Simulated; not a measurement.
## The substitutional impurity Br_F in YF3 (Pnma) at charge 0

Aim: the structure, spin and electronic states of Br_F in YF3 (Pnma) with charge 0. The model is a cell of 64 host atoms with 1 F taken out and 1 Br put in.

Program: an electronic-structure code. Level of theory: plane-wave PAW DFT, PBEsol; relaxation and single points of a defect supercell. Results are calculated unless marked as measured.

## Step 1: Set-up

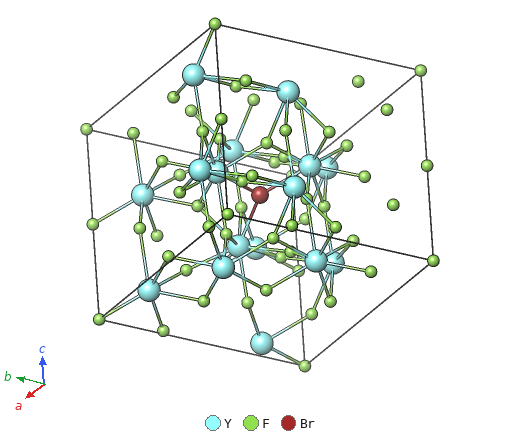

The starting structure, seen from a free direction (yttrium teal, fluorine green, bromine red). Bonds to atoms that aren't drawn are left out. Some periodic images of atoms are drawn too.

The cell holds 64 atoms: 16 Y, 47 F and 1 Br. Its edges and angles: a = 9.320 Å, b = 9.320 Å, c = 8.738 Å, α = 90.0°, β = 90.0°, γ = 85.6°. It derives from YF3 (space group Pnma). Nearest the centre at fractional (0.614, 0.449, 0.689): Br58 at 0.00 Å, Y36 at 2.28 Å, Y40 at 2.28 Å, Y37 at 2.30 Å, F47 at 2.50 Å, F42 at 2.56 Å, F22 at 2.57 Å, F28 at 2.58 Å.

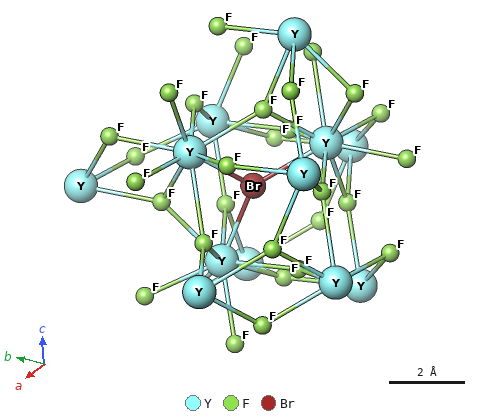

The atoms within 5 Å of the centre.

Structure file:

```xyz
64
Lattice="6.3310 6.8394 0.0000 -6.3310 6.8394 0.0000 0.0000 0.0000 8.7381" Properties=species:S:1:pos:R:3 pbc="T T T"
Y    -2.3368    5.1295    4.1010
Y     3.9943    5.1295    4.1010
Y    -0.8287    1.7098    1.9165
Y    -0.8287    8.5492    1.9165
Y     0.8287    5.1295    2.4525
Y     0.8287   11.9689    2.4525
Y    -3.9943    8.5492    0.2680
Y     2.3368    8.5492    0.2680
F     1.0450    2.9878    1.6515
F     1.0450    9.8272    1.6515
F     2.1205    3.8515    3.8360
F     2.1205   10.6909    3.8360
F    -2.1205    7.2712    0.5330
F     4.2105    7.2712    0.5330
F    -1.0450    6.4075    2.7175
F     5.2860    6.4075    2.7175
F    -3.0192    8.5492    2.5753
F     3.3118    8.5492    2.5753
F    -0.1463    5.1295    0.3908
F    -0.1463   11.9689    0.3908
F     0.1463    1.7098    3.9782
F     0.1463    8.5492    3.9782
F    -3.3118    5.1295    1.7937
F     3.0192    5.1295    1.7937
F    -5.2860    7.2712    1.6515
F     1.0450    7.2712    1.6515
F    -4.2105    6.4075    3.8360
F     2.1205    6.4075    3.8360
F    -2.1205    2.9878    0.5330
F    -2.1205    9.8272    0.5330
F    -1.0450    3.8515    2.7175
F    -1.0450   10.6909    2.7175
Y    -2.3368    5.1295    8.4700
Y     3.9943    5.1295    8.4700
Y    -0.8287    1.7098    6.2855
Y    -0.8287    8.5492    6.2855
Y     0.8287    5.1295    6.8216
Y     0.8287   11.9689    6.8216
Y    -3.9943    8.5492    4.6370
Y     2.3368    8.5492    4.6370
F     1.0450    2.9878    6.0206
F     1.0450    9.8272    6.0206
F     2.1205    3.8515    8.2051
F     2.1205   10.6909    8.2051
F    -2.1205    7.2712    4.9020
F     4.2105    7.2712    4.9020
F    -1.0450    6.4075    7.0865
F     5.2860    6.4075    7.0865
F    -3.0192    8.5492    6.9444
F     3.3118    8.5492    6.9444
F    -0.1463    5.1295    4.7598
F    -0.1463   11.9689    4.7598
F     0.1463    1.7098    8.3472
F     0.1463    8.5492    8.3472
F    -3.3118    5.1295    6.1627
F     3.0192    5.1295    6.1627
F    -5.2860    7.2712    6.0206
Br    1.0450    7.2712    6.0206
F    -4.2105    6.4075    8.2051
F     2.1205    6.4075    8.2051
F    -2.1205    2.9878    4.9020
F    -2.1205    9.8272    4.9020
F    -1.0450    3.8515    7.0865
F    -1.0450   10.6909    7.0865
```

Screening for the image-charge correction: ε∞ = (2.82, 2.74, 2.68), ε0 = (10.04, 9.91, 15.72), from a response run on this crystal (DFPT, PBEsol) at that run's own cell.

The cell's shortest repeat is 8.7 Å.

## Step 2: Geometry, PBEsol

Each atom starts 0.05 Å or so off its site in a random direction. Forces are taken at one point at (¼, ¼, ¼).

The input, q0.relax/input.yaml:

```yaml
crystal:
  lattice:
    - [6.33103595, 6.83936158, 0.0]
    - [-6.33103595, 6.83936158, 0.0]
    - [0.0, 0.0, 4.36903083]
  atoms:
    - { symbol: "Y", position: [0.19045052, 0.55954948, 0.93865484] }
    - { symbol: "Y", position: [0.69045052, 0.05954948, 0.93865484] }
    - { symbol: "Y", position: [0.05954948, 0.19045052, 0.43865484] }
    - { symbol: "Y", position: [0.55954948, 0.69045052, 0.43865484] }
    - { symbol: "Y", position: [0.44045052, 0.30954948, 0.56134516] }
    - { symbol: "Y", position: [0.94045052, 0.80954948, 0.56134516] }
    - { symbol: "Y", position: [0.30954948, 0.94045052, 0.06134516] }
    - { symbol: "Y", position: [0.80954948, 0.44045052, 0.06134516] }
    - { symbol: F, position: [0.30095837, 0.13589913, 0.3780092] }
    - { symbol: F, position: [0.80095837, 0.63589913, 0.3780092] }
    - { symbol: F, position: [0.44904163, 0.11410087, 0.8780092] }
    - { symbol: F, position: [0.94904163, 0.61410087, 0.8780092] }
    - { symbol: F, position: [0.36410087, 0.69904163, 0.1219908] }
    - { symbol: F, position: [0.86410087, 0.19904163, 0.1219908] }
    - { symbol: F, position: [0.38589913, 0.55095837, 0.6219908] }
    - { symbol: F, position: [0.88589913, 0.05095837, 0.6219908] }
    - { symbol: F, position: [0.38655222, 0.86344778, 0.58945129] }
    - { symbol: F, position: [0.88655222, 0.36344778, 0.58945129] }
    - { symbol: F, position: [0.36344778, 0.38655222, 0.08945129] }
    - { symbol: F, position: [0.86344778, 0.88655222, 0.08945129] }
    - { symbol: F, position: [0.13655222, 0.11344778, 0.91054871] }
    - { symbol: F, position: [0.63655222, 0.61344778, 0.91054871] }
    - { symbol: F, position: [0.11344778, 0.63655222, 0.41054871] }
    - { symbol: F, position: [0.61344778, 0.13655222, 0.41054871] }
    - { symbol: F, position: [0.11410087, 0.94904163, 0.3780092] }
    - { symbol: F, position: [0.61410087, 0.44904163, 0.3780092] }
    - { symbol: F, position: [0.13589913, 0.80095837, 0.8780092] }
    - { symbol: F, position: [0.63589913, 0.30095837, 0.8780092] }
    - { symbol: F, position: [0.05095837, 0.38589913, 0.1219908] }
    - { symbol: F, position: [0.55095837, 0.88589913, 0.1219908] }
    - { symbol: F, position: [0.19904163, 0.36410087, 0.6219908] }
    - { symbol: F, position: [0.69904163, 0.86410087, 0.6219908] }
  supercell: [1, 1, 2]
  defects: [{ substitution: { at: 57, symbol: Br } }]
basis:
  ecutwfc: 420
  xc_grid: 2
hamiltonian:
  xc: pbesol
kpoints:
  mp_grid: { grid: [1, 1, 1], shift: [0.25, 0.25, 0.25] }
scf:
  occupations: { method: fixed }
  max_iter: 80
output:
  forces: true
  charged_corrections: { epsilon: [2.82, 2.74, 2.68], static_epsilon: [10.04, 9.91, 15.72] }
relax:
  f_tol: 0.02
  max_steps: 80
  random_displacement: { amplitude: 0.05, seed: 3916 }
checkpoint:
  write: "../q0.relax.run"
  compress: false
  write_wavefunctions: true
  write_every: 100000
```

Started as:

```bash
dft run input.yaml --threads 4 --pin off --max-ram 7536MiB --backend cpu --events-out ev --progress --plain --runs-dir out
```

Numbers of over 12 decimals in the logs are rounded to 6 here.

The log of the run:

```text
[... repeated set-up lines and file paths are left out, and long positions are rounded to six places ...]
Engine: dft, aarch64-unknown-linux-gnu
Pseudopotentials: kind: paw
Pseudopotential: Y, paw, valence charge 11, recommended cutoff 420 eV (normal), Y.paw
Pseudopotential: F, paw, valence charge 7, recommended cutoff 420 eV (normal), F.paw
Pseudopotential: Br, paw, valence charge 7, recommended cutoff 420 eV (normal), Br.paw
Functional definition: PBEsol
  exchange = pbesol_x
  correlation = pbesol_c
Crystal: 64 atoms, lattice volume = 756.720 Å³
Basis set: ecut = 420 eV, 14795 PW (Γ), exchange–correlation on 128×128×120 points (8 copies of the dense FFT grid, shifted against one another)
Bands: 320, of which v1, the nominal top of the filled ones, is band 256 counted from 1 (255 counted from 0)
Symmetry: 1 space group operations
k-points: 1
Non-local potential: Y, projectors of the file, l = 0: 3, l = 1: 2, l = 2: 2, l = 3: 1
Non-local potential: F, projectors of the file, l = 0: 2, l = 1: 2, l = 2: 1
Non-local potential: Br, projectors of the file, l = 0: 2, l = 1: 2, l = 2: 2
PAW form: soft (Blöchl's): semilocal exchange-correlation on the pseudo side does not see the compensation charge
PAW frozen core: Y, regenerated for the run's functional, and the local potential with it (the file was generated under x = pbe(κ = 0.804, μ = 0.219515), c = pbe(β = 0.066725))
PAW frozen core: F, regenerated for the run's functional, and the local potential with it (the file was generated under x = pbe(κ = 0.804, μ = 0.219515), c = pbe(β = 0.066725))
PAW frozen core: Br, regenerated for the run's functional, and the local potential with it (the file was generated under x = pbe(κ = 0.804, μ = 0.219515), c = pbe(β = 0.066725))
PAW one-centre angular grid: Y, 590 points (default); XC on 64 Gauss nodes
PAW one-centre angular grid: F, 110 points (default); XC on 64 Gauss nodes
PAW one-centre angular grid: Br, 110 points (default); XC on 64 Gauss nodes
Initial density: superposition of atomic densities (neutral atoms: chi_scale 0, normalization atom), corrected by the library's trained network
Initial wavefunctions: pseudopotential atomic-orbital guess
Functional: x = pbesol(κ = 0.804, μ = 0.123457), c = pbesol(β = 0.046)
SCF iter   1: F=—  HF=-101203.232772 eV  |F-HF|=—  |Δ(HF+E_count)|=         —  Δρ=1.72e-2  dr2=1.41e0  ethr=1.77e-3  ⟨swp⟩=5.0  Hψ=887  notcnv=0  defer=61
preconditioner: auto → Resta (q_TF=auto, 2.556 Å⁻¹)  ε∞=3.9  [insulator: Δε(μ)=6.268 eV  Ē_g=17.486 eV  n_scr=218 (ndim 8)  ℏωp=29.6 eV  f_vac=0.030  ε∞_Penn≈3.9]
SCF iter   2: F=—  HF=-101202.851290 eV  |F-HF|=—  |Δ(HF+E_count)|=   3.81e-1  Δρ=2.89e-3  dr2=2.18e-2  ethr=2.76e-4  ⟨swp⟩=2.0  Hψ=488  notcnv=0  defer=62
SCF iter   3: F=—  HF=-101202.854599 eV  |F-HF|=—  |Δ(HF+E_count)|=   3.31e-3  Δρ=1.29e-3  dr2=6.53e-3  ethr=4.26e-6  ⟨swp⟩=2.0  Hψ=455  notcnv=0  defer=62
SCF iter   4: F=—  HF=-101202.858562 eV  |F-HF|=—  |Δ(HF+E_count)|=   3.96e-3  Δρ=2.79e-4  dr2=3.71e-4  ethr=1.28e-6  ⟨swp⟩=2.0  Hψ=407  notcnv=0  defer=62
SCF iter   5: F=—  HF=-101202.858627 eV  |F-HF|=—  |Δ(HF+E_count)|=   6.45e-5  Δρ=8.77e-5  dr2=3.92e-5  ethr=7.25e-8  ⟨swp⟩=2.0  Hψ=500  notcnv=0  defer=62
SCF iter   6: F=-101202.858643 eV  HF=-101202.858641 eV  |F-HF|=2.23e-6  |Δ(HF+E_count)|=   1.37e-5  Δρ=2.54e-5  dr2=4.04e-6  ethr=1.95e-9  ⟨swp⟩=5.0  Hψ=1031  notcnv=0
SCF 1 converged in 6 iterations: F = -101202.858643 eV  dr2 = 4.04e-6
  greatest PAW one-centre occupation: 0.993 electrons in one spin orbital (limit 2), on the Y atom at site 35 (counted from 0), in its partial waves of l = 0
relax step   1: F+E_penalty+E_count = -101202.85864296 eV  Δ(F+E_penalty+E_count) = +0.000e0 eV  max|allowed force component| = 8.326e0 eV/Å  Δτ_max = 0.0000 Å  (6 SCF iters, dr2 threshold 1.00e-5 eV, accepted)
[... the SCF cycles and remarks between the steps are left out from here to the last step ...]
relax step   2: F+E_penalty+E_count = -101205.98023718 eV  Δ(F+E_penalty+E_count) = -3.122e0 eV  max|allowed force component| = 1.613e0 eV/Å  Δτ_max = 0.1948 Å  (6 SCF iters, dr2 threshold 1.00e-4 eV, accepted)
relax step   3: F+E_penalty+E_count = -101207.04114082 eV  Δ(F+E_penalty+E_count) = -1.061e0 eV  max|allowed force component| = 1.092e0 eV/Å  Δτ_max = 0.2000 Å  (6 SCF iters, dr2 threshold 1.00e-4 eV, accepted)
relax step   4: F+E_penalty+E_count = -101207.34436693 eV  Δ(F+E_penalty+E_count) = -3.032e-1 eV  max|allowed force component| = 3.032e-1 eV/Å  Δτ_max = 0.2000 Å  (5 SCF iters, dr2 threshold 7.45e-5 eV, accepted)
relax step   5: F+E_penalty+E_count = -101207.39270089 eV  Δ(F+E_penalty+E_count) = -4.833e-2 eV  max|allowed force component| = 1.846e-1 eV/Å  Δτ_max = 0.1726 Å  (7 SCF iters, dr2 threshold 7.09e-6 eV, accepted)
relax step   6: F+E_penalty+E_count = -101207.39960894 eV  Δ(F+E_penalty+E_count) = -6.908e-3 eV  max|allowed force component| = 5.983e-2 eV/Å  Δτ_max = 0.0273 Å  (5 SCF iters, dr2 threshold 2.63e-6 eV, accepted)
SCF iter   1: F=—  HF=-101207.399441 eV  |F-HF|=—  |Δ(HF+E_count)|=         —  Δρ=3.87e-4  dr2=8.57e-4  ethr=1.36e-6  ⟨swp⟩=5.0  Hψ=678  notcnv=0  defer=62
SCF iter   2: F=—  HF=-101207.399199 eV  |F-HF|=—  |Δ(HF+E_count)|=   2.42e-4  Δρ=1.80e-4  dr2=1.80e-4  ethr=1.67e-7  ⟨swp⟩=2.0  Hψ=535  notcnv=0  defer=62
SCF iter   3: F=—  HF=-101207.399149 eV  |F-HF|=—  |Δ(HF+E_count)|=   5.01e-5  Δρ=4.60e-5  dr2=1.03e-5  ethr=3.51e-8  ⟨swp⟩=2.0  Hψ=500  notcnv=0  defer=60
SCF iter   4: F=—  HF=-101207.400522 eV  |F-HF|=—  |Δ(HF+E_count)|=   1.37e-3  Δρ=1.82e-5  dr2=1.85e-6  ethr=2.02e-9  ⟨swp⟩=2.0  Hψ=513  notcnv=0  defer=60
SCF iter   5: F=—  HF=-101207.400522 eV  |F-HF|=—  |Δ(HF+E_count)|=   2.52e-7  Δρ=4.01e-6  dr2=1.47e-7  ethr=3.62e-10  ⟨swp⟩=2.0  Hψ=406  notcnv=0  defer=60
SCF iter   6: F=-101207.400522 eV  HF=-101207.400522 eV  |F-HF|=1.93e-8  |Δ(HF+E_count)|=   1.36e-8  Δρ=2.40e-6  dr2=2.71e-8  ethr=1.95e-11  ⟨swp⟩=4.0  Hψ=980  notcnv=0
SCF 7 converged in 6 iterations: F = -101207.400522 eV  dr2 = 2.71e-8
relax step   7: F+E_penalty+E_count = -101207.40052159 eV  Δ(F+E_penalty+E_count) = -9.127e-4 eV  max|allowed force component| = 5.437e-3 eV/Å  Δτ_max = 0.0071 Å  (6 SCF iters, accepted)
NSCF: frozen V_eff on 1 k-points
the band table was solved once a step of the walk had ended and its energy, with any forces and stress, was formed, with the checks that follow a solve (1349 applications of the Hamiltonian). They found nothing against the state; [...]
SCF converged after 6 iterations
Free energy (F): -101207.400522 eV
Harris-Foulkes:  -101207.400522 eV  (|F-HF|=1.93e-8)
Internal energy: -101207.400522 eV  (E = F + TS)
E sigma→0 (E₀):  -101207.400522 eV
Fermi energy:    7.218890 eV
--- Per-component energies (eV) ---
  E_band       = -2407.771647
  E_kinetic    = 14752.728031
  E_local      = -32414.494975  (includes V_loc(G=0)·N_el)
  E_nonlocal   = 4356.718048
  E_hartree    = 11487.227806
  E_xc         = -6743.680118
  E_vxc        = -8093.295193  (∫ρ·V_xc dr)
  E_paw        = -55684.382126  (= ΣΔE_a)
  E_vpaw       = -3983.974447  (= ΣTr[D̂ρ^β])
  E_aug_tail   = 0.096172  (compensation charges beyond the density's cutoff)
  E_ewald      = -36966.080797
  E_core_change = 4.467439  (= ΣΔE_core)
  E_smearing   = -0.000000  (= −TS)
  E_closure    = 0.000000  (closes the sum)
  Σ components = -101207.400522   (vs F -101207.400522, Δ=0.00e0)
--- Forces (eV/Å), atoms counted from 1 ---
  atom   1  Y      0.00083011    -0.00149752    -0.00216714
  atom   2  Y      0.00296420     0.00095236    -0.00155651
  [... 19 atoms left out ...]
  atom  22  F     -0.00360025    -0.00016599    -0.00036976
  [... 5 atoms left out ...]
  atom  28  F      0.00034785     0.00059182     0.00190869
  [... 7 atoms left out ...]
  atom  36  Y      0.00321162    -0.00256013     0.00016879
  atom  37  Y     -0.00015511    -0.00431411     0.00027083
  [... 2 atoms left out ...]
  atom  40  Y     -0.00092872     0.00271749    -0.00009666
  [... 1 atom left out ...]
  atom  42  F      0.00028439    -0.00146051    -0.00005602
  [... 4 atoms left out ...]
  atom  47  F      0.00103288     0.00138582     0.00036542
  [... 3 atoms left out ...]
  atom  51  F      0.00073411     0.00182086     0.00036968
  [... 6 atoms left out ...]
  atom  58  Br    -0.00267221     0.00355598    -0.00004489
  [... 1 atom left out ...]
  atom  60  F      0.00002977    -0.00023519     0.00075352
  [... 4 atoms left out ...]
  max |Σ_I F_I| component: 2.24e-5 eV/Å
--- Band table (eV) ---
  k-point 0: bands = ["-32.7738", "-32.7665", "-32.7628", "-32.7452", [... 312 left out ...] "15.8392", "15.8653", "15.8973", "15.9245"]
--- Relaxed structure (7 steps of the walk, 7 accepted, 0 SCFs on fresh bases) ---
  F+E_penalty+E_count = -101207.40052159 eV   max|allowed force component| = 5.437e-3 eV/Å
  atoms:
    - { symbol: Y, position: [0.199351, 0.558944, 0.473598] }
    - { symbol: Y, position: [0.690375, 0.064046, 0.469580] }
    [... 19 atoms left out ...]
    - { symbol: F, position: [0.629898, 0.619644, 0.452364] }
    [... 5 atoms left out ...]
    - { symbol: F, position: [0.636783, 0.303743, 0.426725] }
    [... 7 atoms left out ...]
    - { symbol: Y, position: [0.557667, 0.703942, 0.724615] }
    - { symbol: Y, position: [0.418164, 0.295955, 0.798423] }
    [... 2 atoms left out ...]
    - { symbol: Y, position: [0.816759, 0.458544, 0.481597] }
    [... 1 atom left out ...]
    - { symbol: F, position: [0.804947, 0.651644, 0.669259] }
    [... 4 atoms left out ...]
    - { symbol: F, position: [0.383251, 0.549982, 0.813748] }
    [... 3 atoms left out ...]
    - { symbol: F, position: [0.363248, 0.385405, 0.553369] }
    [... 6 atoms left out ...]
    - { symbol: Br, position: [0.653235, 0.421970, 0.721550] }
    [... 1 atom left out ...]
    - { symbol: F, position: [0.615704, 0.286332, 0.977139] }
    [... 4 atoms left out ...]
```

The job ended after 77 s (4 threads of Arm Neoverse V2, shared host; peak memory 1.6 GiB).

Step by step:

| step | energy less that of the first step (eV) | largest force component (eV/Å) |
| --- | --- | --- |
| 1 | 0.0000 | 8.3259 |
| 2 | -3.1216 | 1.6130 |
| 3 | -4.1825 | 1.0918 |
| 4 | -4.4857 | 0.3032 |
| 5 | -4.5341 | 0.1846 |
| 6 | -4.5410 | 0.0598 |
| 7 | -4.5419 | 0.0054 |

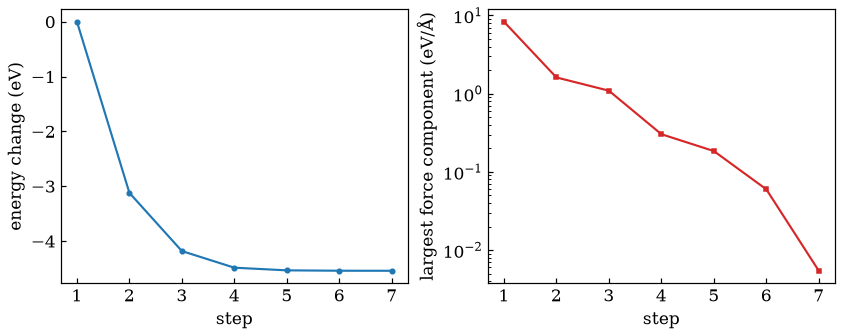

Energy and largest force along the relaxation.

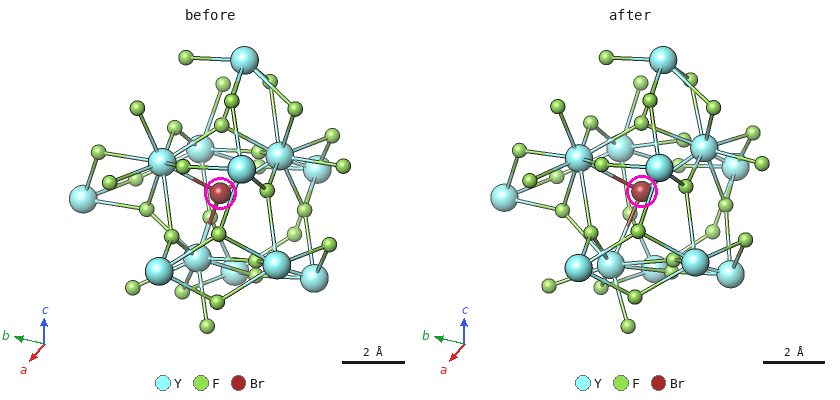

Before and after: the atoms that start within 5 Å of the centre. Br58, which moves most, is ringed if it is among them.

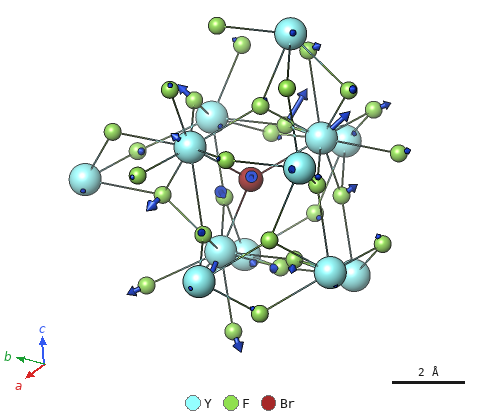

Displacements in the relaxation from the typed sites near the centre, exaggerated; the longest in the cell stands for 0.51 Å.

The atoms that moved most (Å, from the sites as typed, ahead of the random displacement):

```
atom      dx      dy      dz  length
Br58   0.420   0.081   0.284   0.513
 Y40  -0.068   0.172  -0.429   0.467
 F50   0.307   0.107   0.266   0.420
 F60  -0.035  -0.239   0.333   0.411
 Y37  -0.054  -0.247   0.155   0.296
 F42  -0.074   0.134  -0.173   0.231
 F18   0.048  -0.042  -0.175   0.186
 F54  -0.086   0.104   0.118   0.179
```

The largest force component ends at 0.0054 eV/Å, within the tolerance of 0.02 eV/Å. The energy fell by 4.54 eV, counted from the randomly displaced start.

Neighbours of Br58 at the end:

| atom | distance (Å) |
| --- | --- |
| F60 | 2.603 |
| Y40 | 2.630 |
| Y37 | 2.651 |
| F50 | 2.676 |
| F42 | 2.694 |
| Y36 | 2.709 |
| F28 | 2.811 |
| F47 | 2.818 |
| F56 | 2.823 |

(Part 1 of 2 ends here.)

[Logs are printed without paths, hosts, clocks, repeated set-up lines and the standing remarks that a program may print on its own settings, such as how far it seeks lower states.]

[Hosts, paths, dates, database ids (printed as entryN), source tags and the programs' standing remarks are cut or masked in the printed files.]

[A defect's name tells the site on which it was built; relaxed atoms can leave that site.]

[For some hosts the program warned that the k-mesh of the response run may be too coarse for force constants and the static dielectric constant; such warnings are not shown here.]
